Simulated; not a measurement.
# Charge state −1 of Si_Ga in Ga2O3 (C2/m)

How does the lattice of Ga2O3 (C2/m) respond to Si_Ga at charge −1, and which states lie at the filling edge? The model is a cell of 120 host atoms with 1 Ga taken out and 1 Si put in.

Program: an electronic-structure code. Level of theory: plane-wave PAW DFT, r2SCAN; relaxation and single points of a defect supercell at fixed charge in a uniform background. Results are calculated unless marked as measured.

## Step 1: Set-up

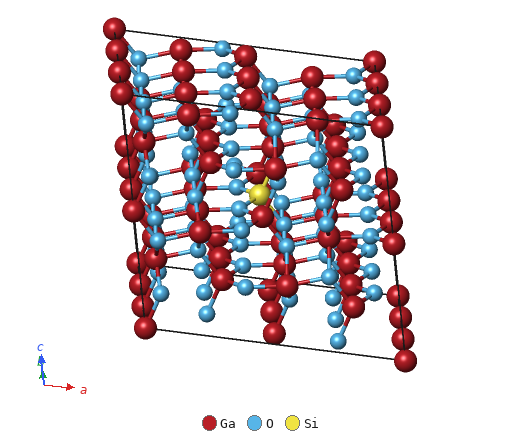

The starting structure, seen slightly off an axis (gallium red, oxygen blue, silicon yellow). Bonds to atoms that aren't drawn are left out. Some periodic images of atoms are drawn too.

The cell holds 120 atoms: 47 Ga, 72 O and 1 Si. Cell: a = 12.253 Å, b = 9.117 Å, c = 11.616 Å, α = 90.0°, β = 103.8°, γ = 90.0°. It derives from Ga2O3 (space group C2/m). Nearest the centre at fractional (0.591, 0.500, 0.397): Si48 at 0.00 Å, O78 at 1.83 Å, O90 at 1.84 Å, O50 at 1.84 Å, O56 at 1.87 Å, Ga88 at 3.04 Å, Ga8 at 3.04 Å, Ga42 at 3.28 Å. The cell carries charge −1.

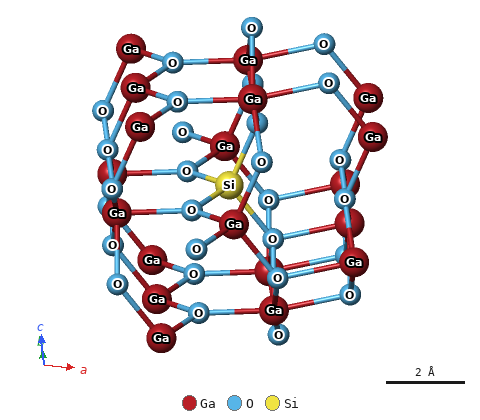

The atoms within 5 Å of the centre.

Screening for the image-charge correction: ε∞ = (4.07, 4.18, 4.18), ε0 = principal values (10.78, 10.83, 13.86), computed on the host (DFPT, PBEsol, on the r2SCAN cell), and a cell off the functional's own equilibrium shifts the ionic part.

The cell's shortest repeat is 9.1 Å.

The total moment is held at 2 μB.

## Step 2: Relaxing the atoms, r2SCAN

Random displacements of about 0.05 Å break the site symmetry at the start, so that the relaxation can reach a distorted minimum if there is one. Forces are taken at one point at (¼, ¼, ¼). The cell holds 1 electron more than the neutral one, with a uniform background that keeps it neutral on the whole. The moment is locked at 2 μB to get this spin state; other moments, where tried, are runs of their own.

Input file qm1_M2.relax/input.yaml:

```yaml
crystal:
  lattice:
    - [12.25319083, 0.0, -0.00523009]
    - [0.0, 9.11688287, 0.0]
    - [-2.76692459, 0.0, 11.28190484]
  atoms:
    - { symbol: Ga, position: [0.34129147, 0.0, 0.34277278] }
    - { symbol: Ga, position: [0.84129147, 0.16666667, 0.34277278] }
[... 2 atom lines left out ...]
    - { symbol: Ga, position: [0.4094761, 0.16666667, 0.10259635] }
[... 2 atom lines left out ...]
    - { symbol: Ga, position: [0.5905239, 0.16666667, 0.39740365] }
[... 1 atom line left out ...]
    - { symbol: O, position: [0.503746, 0.0, 0.37190185] }
[... 2 atom lines left out ...]
    - { symbol: O, position: [0.32666853, 0.16666667, 0.21823812] }
[... 2 atom lines left out ...]
    - { symbol: O, position: [0.67333147, 0.16666667, 0.28176188] }
[... 2 atom lines left out ...]
    - { symbol: O, position: [0.33580996, 0.16666667, 0.44544077] }
[... 18 atom lines left out ...]
    - { symbol: O, position: [0.66419004, 0.16666667, 0.55455923] }
[... 2 atom lines left out ...]
    - { symbol: Ga, position: [0.34129147, 0.33333333, 0.34277278] }
    - { symbol: Ga, position: [0.84129147, 0.5, 0.34277278] }
[... 1 atom line left out ...]
    - { symbol: Ga, position: [0.65870853, 0.33333333, 0.15722722] }
    - { symbol: Ga, position: [0.4094761, 0.5, 0.10259635] }
[... 2 atom lines left out ...]
    - { symbol: Si, position: [0.5905239, 0.5, 0.39740365] }
[... 1 atom line left out ...]
    - { symbol: O, position: [0.503746, 0.33333333, 0.37190185] }
    - { symbol: O, position: [0.496254, 0.33333333, 0.12809815] }
[... 1 atom line left out ...]
    - { symbol: O, position: [0.32666853, 0.5, 0.21823812] }
    - { symbol: O, position: [0.82666853, 0.33333333, 0.21823812] }
[... 1 atom line left out ...]
    - { symbol: O, position: [0.67333147, 0.5, 0.28176188] }
[... 1 atom line left out ...]
    - { symbol: O, position: [0.66419004, 0.5, 0.05455923] }
    - { symbol: O, position: [0.33580996, 0.5, 0.44544077] }
    - { symbol: O, position: [0.83580996, 0.33333333, 0.44544077] }
[... 3 atom lines left out ...]
    - { symbol: Ga, position: [0.65870853, 0.33333333, 0.65722722] }
    - { symbol: Ga, position: [0.4094761, 0.5, 0.60259635] }
    - { symbol: Ga, position: [0.9094761, 0.33333333, 0.60259635] }
[... 4 atom lines left out ...]
    - { symbol: O, position: [0.496254, 0.33333333, 0.62809815] }
[... 2 atom lines left out ...]
    - { symbol: O, position: [0.82666853, 0.33333333, 0.71823812] }
[... 1 atom line left out ...]
    - { symbol: O, position: [0.67333147, 0.5, 0.78176188] }
[... 1 atom line left out ...]
    - { symbol: O, position: [0.66419004, 0.5, 0.55455923] }
[... 2 atom lines left out ...]
    - { symbol: Ga, position: [0.34129147, 0.66666667, 0.34277278] }
    - { symbol: Ga, position: [0.84129147, 0.83333333, 0.34277278] }
[... 1 atom line left out ...]
    - { symbol: Ga, position: [0.65870853, 0.66666667, 0.15722722] }
    - { symbol: Ga, position: [0.4094761, 0.83333333, 0.10259635] }
[... 2 atom lines left out ...]
    - { symbol: Ga, position: [0.5905239, 0.83333333, 0.39740365] }
[... 1 atom line left out ...]
    - { symbol: O, position: [0.503746, 0.66666667, 0.37190185] }
    - { symbol: O, position: [0.496254, 0.66666667, 0.12809815] }
[... 1 atom line left out ...]
    - { symbol: O, position: [0.32666853, 0.83333333, 0.21823812] }
    - { symbol: O, position: [0.82666853, 0.66666667, 0.21823812] }
[... 1 atom line left out ...]
    - { symbol: O, position: [0.67333147, 0.83333333, 0.28176188] }
[... 2 atom lines left out ...]
    - { symbol: O, position: [0.33580996, 0.83333333, 0.44544077] }
    - { symbol: O, position: [0.83580996, 0.66666667, 0.44544077] }
[... 3 atom lines left out ...]
    - { symbol: Ga, position: [0.65870853, 0.66666667, 0.65722722] }
[... 1 atom line left out ...]
    - { symbol: Ga, position: [0.9094761, 0.66666667, 0.60259635] }
[... 4 atom lines left out ...]
    - { symbol: O, position: [0.496254, 0.66666667, 0.62809815] }
[... 2 atom lines left out ...]
    - { symbol: O, position: [0.82666853, 0.66666667, 0.71823812] }
[... 3 atom lines left out ...]
    - { symbol: O, position: [0.66419004, 0.83333333, 0.55455923] }
[... 1 atom line left out ...]
    - { symbol: O, position: [0.83580996, 0.66666667, 0.94544077] }
  host:
    repeats: [1, 3, 2]
    atoms:
      - { symbol: Ga, position: [0.34129147, 0.0, 0.68554557] }
      - { symbol: Ga, position: [0.84129147, 0.5, 0.68554557] }
      # ... 18 more atoms of the perfect host
total_charge: -1
basis:
  ecutwfc: 500
  xc_grid: 2
hamiltonian:
  xc: r2scan
  pseudopotentials: { kind: paw, paw: { folder: soft_1 } }
kpoints:
  mp_grid: { grid: [1, 1, 1], shift: [0.25, 0.25, 0.25] }
magnetization:
  spin_polarized: true
  initial_magnetization: 2
  spin_locking: { lock_magnetization: hard }
scf:
  occupations: { method: fixed }
  max_iter: 80
output:
  forces: true
  charged_corrections:
    epsilon: [4.07, 4.18, 4.18]
    static_epsilon: [[11.02, 0.0, -0.83], [0.0, 10.83, 0.0], [-0.83, 0.0, 13.62]]
    defect_position: [0.590524, 0.5, 0.397404]
relax:
  f_tol: 0.02
  max_steps: 80
  random_displacement: { amplitude: 0.05, seed: 639 }
checkpoint:
  write: "../qm1_M2.relax.run"
  compress: false
  write_wavefunctions: true
  write_every: 100000
```

The run is started by

```bash
dft run input.yaml --threads 32 --pin off --max-ram 56524MiB --backend cuda --events-out ev --progress --plain --runs-dir out --max-vram 78GiB
```

The log of the run:

```text
Warning: This run holds its total moment fixed (magnetization.spin_locking.lock_magnetization: hard) and mixes its density by anderson or broyden (scf.mixing.algorithm, typed or taken by auto). Slabs  [...]
Engine: dft, aarch64-unknown-linux-gnu
[...]
Pseudopotential: Ga, paw, valence charge 13, recommended cutoff 500 eV (meta_gga), soft_1/Ga.paw
Pseudopotential: O, paw, valence charge 6, recommended cutoff 500 eV (meta_gga), soft_1/O.paw
Pseudopotential: Si, paw, valence charge 4, recommended cutoff 500 eV (meta_gga), soft_1/Si.paw
Functional definition: r2SCAN
[...]
Crystal: 120 atoms, lattice volume = 1260.180 Å³
Basis set: ecut = 500 eV, 32007 PW (Γ), exchange–correlation on 180×144×180 points (8 copies of the dense FFT grid, shifted against one another)
Bands: 645, of which v1, the nominal top of the filled ones, is band 524 counted from 1 (523 counted from 0)
[...]
k-points: 1
[...]
Functional: x = r2scan, c = r2scan; τ floored in thin density (d = 2e-4 eV/Å³)
SCF iter   1: F=—  HF=-219791.130143 eV  |F-HF|=—  |Δ(HF+E_count)|=         —  Δρ=6.53e-2 (↑6.18e-2 ↓6.53e-2)  dr2=1.07e2  dr2_τ=2.01e0  dr2_m=4.71e-2  M=2.000 μB ∫|m|=2.141 μB  β_m=1.20  ethr=3.10e-3 [...]
[...]
spin=Collinear: Resta preconditioning applied to the charge; magnetization (m = ρ↑ − ρ↓) channel mixes plain (no charge-response kernel on spin).
SCF iter   2: F=—  HF=-219775.914902 eV  |F-HF|=—  |Δ(HF+E_count)|=    1.52e1  Δρ=4.29e-2 (↑4.29e-2 ↓4.24e-2)  dr2=4.70e1  dr2_τ=1.66e-1  dr2_m=5.69e-3  M=2.000 μB ∫|m|=2.229 μB  β_m=1.20  ethr=3.10e- [...]
[...]
SCF 1 converged in 13 iterations: F = -219767.033978 eV  dr2 = 5.76e-6
[...]
SCF 2 converged in 9 iterations: F = -219769.350472 eV  dr2 = 1.79e-5
[...]
SCF 9 converged in 2 iterations: F = -219771.736908 eV  dr2 = 1.85e-8
[...]
```

The job ended after 20 s (1 × NVIDIA GB200 with 32 threads of Arm Neoverse V2, shared host; peak memory 4.1 GiB; 63 s of CPU time).

The steps of the relaxation:

```tsv
step	energy less that of the first step (eV)	largest force component (eV/Å)
1	0.0000	3.0244
2	-2.3165	2.5428
3	-4.0359	2.4695
4	-4.2705	2.9373
5	-4.6691	0.3759
6	-4.6920	0.1716
7	-4.7029	0.0180
8	-4.7029	0.0180
```

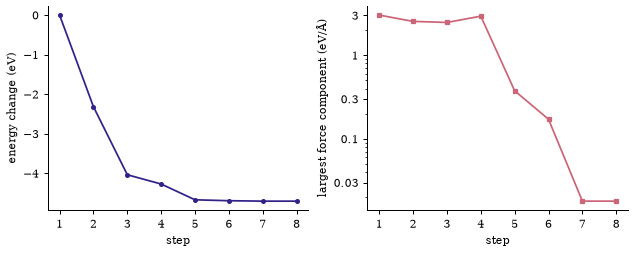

Energy and largest force along the relaxation.

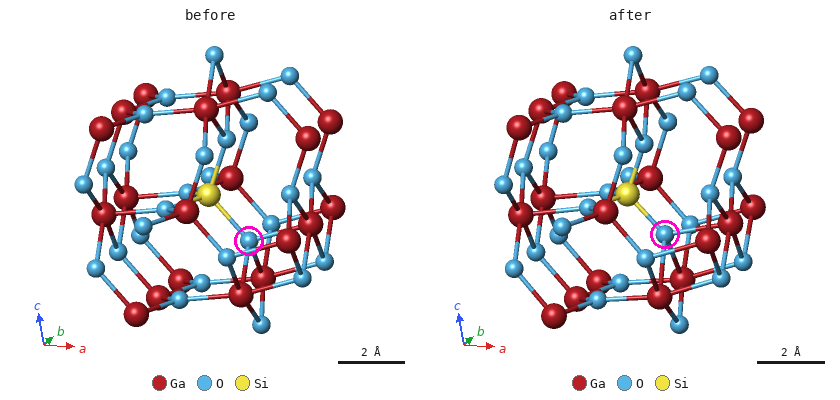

Before and after: the atoms that start within 5 Å of the centre. O56, which moves most, is ringed if it is among them.

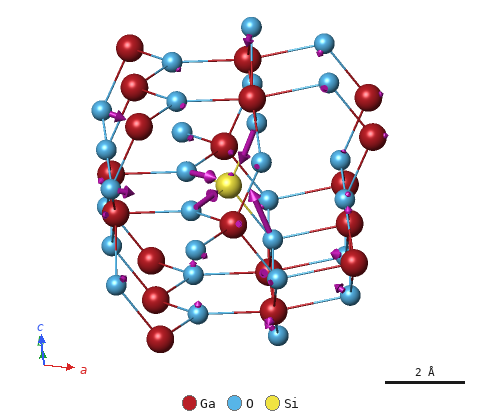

Displacements in the relaxation from the typed sites near the centre, exaggerated, the mean shift taken out; the longest in the cell stands for 0.23 Å.

The atoms that moved most (Å, from the sites as typed, ahead of the random displacement, the mean shift of all atoms taken out):

```tsv
atom	dx	dy	dz	length
O56	-0.118	0.002	0.195	0.228
O50	0.103	0.153	0.039	0.188
O90	0.102	-0.151	0.040	0.187
O78	-0.038	0.000	-0.170	0.174
O19	0.078	0.021	-0.013	0.082
O99	0.078	-0.020	-0.013	0.082
O58	-0.046	0.000	0.045	0.065
O76	-0.005	0.000	-0.061	0.061
```

The largest force component ends at 0.0180 eV/Å, within the tolerance of 0.02 eV/Å. The energy fell by 4.70 eV, counted from the randomly displaced start.

Neighbours of Si48 at the end:

```tsv
atom	distance (Å)
O78	1.644
O90	1.653
O50	1.653
O56	1.657
Ga88	3.020
Ga8	3.021
Ga42	3.270
O59	3.292
Ga104	3.295
Ga64	3.295
O100	3.300
O60	3.300
Ga81	3.349
Ga41	3.350
```

## Step 3: Single point on the relaxed structure

Defect states can disperse in a cell of this size, so the energy is taken again at a 2×2×2 shifted mesh, on the relaxed structure. This run also reports how far each state near the gap is spread, and the spin density at the nuclei.

The sampling is now a 2×2×2 shifted mesh.

Input file qm1_M2.point/input.yaml:

```yaml
crystal:
  checkpoint: "../qm1_M2.relax.run"
  host: checkpoint
total_charge: -1
basis:
  ecutwfc: 500
  xc_grid: 2
hamiltonian:
  xc: r2scan
  pseudopotentials: { kind: paw, paw: { folder: soft_1 } }
kpoints:
  mp_grid: { grid: [2, 2, 2], shift: [0.5, 0.5, 0.5] }
magnetization:
  spin_polarized: true
  initial_magnetization: 2
  spin_locking: { lock_magnetization: hard }
scf:
  occupations: { method: fermi_dirac, width: 0.01 }
  max_iter: 80
output:
  forces: true
  eigenvalues: true
  charged_corrections:
    epsilon: [4.07, 4.18, 4.18]
    static_epsilon: [[11.02, 0.0, -0.83], [0.0, 10.83, 0.0], [-0.83, 0.0, 13.62]]
    defect_position: [0.590524, 0.5, 0.397404]
  eigenstates: { localisation: true }
  populations: true
  efg: {}
checkpoint:
  read: "../qm1_M2.relax.run"
  write: "../qm1_M2.point.run"
  compress: false
  write_wavefunctions: false
  write_every: 100000
```

The log of the run:

```text
[...]
crystal.checkpoint: the structure is that of <dir>, a `relax` run, at its step 8: its result, under r2scan at a charge of -1 e; 120 atoms read, 0 with a starting moment; crystal.structure_sha256 for t [...]
[...]
Crystal: 120 atoms, lattice volume = 1260.180 Å³
Basis set: ecut = 500 eV, 32007 PW (Γ), exchange–correlation on 180×144×180 points (8 copies of the dense FFT grid, shifted against one another)
Bands: 645, of which v1, the nominal top of the filled ones, is band 524 counted from 1 (523 counted from 0)
[...]
k-points: 4 of 8 (time reversal used)
[...]
SCF 1 converged in 10 iterations: F = -219771.713682 eV  dr2 = 7.68e-9
[...]
SCF converged after 10 iterations
[...]
--- Löwdin populations: 120 sites ---
[...]
spilling = 0.002836 (of n_electrons = 1048.000000)
[...]
```

It took 18 s on 1 × NVIDIA GB200 with 32 threads; peak memory 5.3 GiB; 4.7 min of CPU time.

Under r2SCAN at a 2×2×2 shifted mesh the largest force component on this structure is 0.07 eV/Å.

From eigenstates.tsv, first k-point; energies on the run's zero. The participation number counts the atoms that a state is spread over, of 120; bands count from 0.

```tsv
spin	band	energy (eV)	occupation	participation	largest share on	share
down	517	7.489	1.00	21.7	O52	0.10
down	518	7.493	1.00	32.4	O9	0.08
down	519	7.525	1.00	10.6	O11	0.17
down	520	7.556	1.00	23.1	O72	0.08
down	521	7.566	1.00	27.9	O12	0.08
down	522	7.595	1.00	51.8	O72	0.04
down	523	11.529	0.00	117.3	Ga68	0.01
down	524	12.328	0.00	110.3	Ga68	0.02
down	525	12.514	0.00	110.8	Ga88	0.02
down	526	13.158	0.00	110.8	Ga68	0.02
down	527	13.478	0.00	97.7	Ga68	0.03
up	520	7.532	1.00	22.6	O72	0.08
up	521	7.542	1.00	27.2	O12	0.08
up	522	7.569	1.00	51.2	O72	0.04
up	523	11.461	1.00	117.1	Ga68	0.01
up	524	12.259	1.00	109.8	Ga68	0.02
up	525	12.450	1.00	110.3	Ga88	0.02
up	526	13.090	0.00	109.9	Ga68	0.02
up	527	13.407	0.00	95.8	Ga68	0.03
up	528	13.514	0.00	97.5	Ga46	0.03
up	529	13.665	0.00	90.2	Ga25	0.03
up	530	13.739	0.00	100.7	Ga86	0.02
```

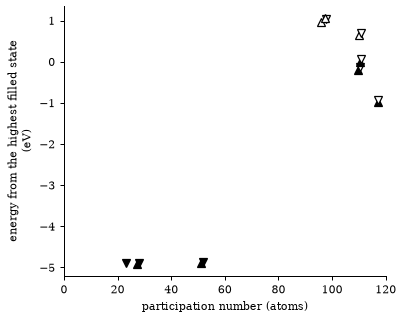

States next to the filling edge at the first k-point: energy against spread. Filled marks are occupied, open marks empty; triangles up and down are the spins.

Under r2SCAN at the first k-point of a 2×2×2 shifted mesh, the highest filled state is spin up, spread over 110 of 120 atoms, and the lowest empty one, 0.92 eV below it, is spin down, spread over 117 of 120 atoms.

The atoms' spheres hold 1.03 of the 2 μB, none over 0.02 μB.

Contact couplings A = (2/3) μ0 ge μB gN μN ρs / (2S h), for each element's most abundant magnetic isotope:

```tsv
atom	isotope	distance from the centre (Å)	contact spin density (e/Å³)	A (MHz)
Ga68	69Ga	5.80	2.72	216.6
Ga81	69Ga	3.34	2.32	184.9
Ga41	69Ga	3.34	2.32	184.9
Ga44	69Ga	3.48	2.28	182.1
Ga8	69Ga	3.02	2.28	181.5
Ga88	69Ga	3.02	2.28	181.4
Ga84	69Ga	3.48	2.27	181.1
Ga104	69Ga	3.31	2.25	179.3
Ga64	69Ga	3.31	2.24	178.5
Ga1	69Ga	5.43	2.24	178.3
```

From the caveats of place-levels on the r2SCAN run of this state at a 2×2×2 shifted mesh, each cut to its opening words:

- charge −1 (2 μB): it parts from the run at its places by a charge that spreads by about 4.4 Å along one vector (1.6 Å or more is wide), by its potential at epsilon [4.07, 4.18, [...]
- charge −1 (2 μB): its alignment with the host at atomic sites is doubtful: the mean over the far sites moves by -0.0687 eV from their farther parts to their nearer, more than [...]
- charge −1 (2 μB): its moments are held at its close (magnetization.spin_locking), by a field of 0.543 eV a Bohr magneton, and its energy and levels are of the state that this [...]
- charge −1 (2 μB): flagged: stability check not made

## Step 4: Outcome

- charge: −1
- total moment: 2.00 μB, locked in the input
- energy over the lowest state of this charge, uncorrected: 0.95 eV
- energy gained in the first finished relaxation of this state as set up: 4.70 eV, from the randomly displaced start
- largest displacement from the ideal sites: 0.23 Å
- neighbours of Si48: O 1.64, O 1.65, O 1.65, O 1.66, Ga 3.02, Ga 3.02 Å
- move of Si48 off its site: 0.02 Å
- highest filled state at the first k-point: spin up, spread over 110 of 120 atoms
- lowest empty state at the first k-point: 0.92 eV below it, spin down, spread over 117 of 120 atoms

**Reading.** At charge −1 the cell relaxes by 4.70 eV from its start (a figure that depends in part on that start) in its first finished relaxation; after the last one (r2SCAN) atoms stand up to 0.23 Å from the ideal sites; at the first k-point the highest filled state is spread over 110 of 120 atoms and the lowest empty one lies 0.92 eV below it. place-levels (r2SCAN) holds charge −1 at 0 μB (lowest) and 2 μB (0.94 eV over the lowest), and puts (0/−1) at 3.04 eV (with band filling) (no change of the lowest state) above the valence top, with a gap of 3.04 eV. Another run of this charge, with another spin or start, lies 0.95 eV lower under r2SCAN at a 2×2×2 shifted mesh, so this is not the ground state. The energy fell by 4.703 eV from the randomly displaced start; against the sites as typed, O56 ends farthest off, by 0.23 Å, once the mean shift is taken out. Under r2SCAN the spin or a carrier reads as spread out; as far as it is, those hyperfine couplings shrink as the cell grows and aren't those of a centre alone. Limits: r2SCAN makes the gap too small and tends to spread out bound carriers.

[Logs are printed without paths, hosts, clocks, repeated set-up lines and the standing remarks that a program may print on its own settings, such as how far it seeks lower states.]

[Hosts, paths, dates, database ids (printed as entryN), source tags and the programs' standing remarks are cut or masked in the printed files.]

[A defect's name tells the site on which it was built; relaxed atoms can leave that site.]

[For some hosts the program warned that the k-mesh of the response run may be too coarse for force constants and the static dielectric constant; such warnings are not shown here.]
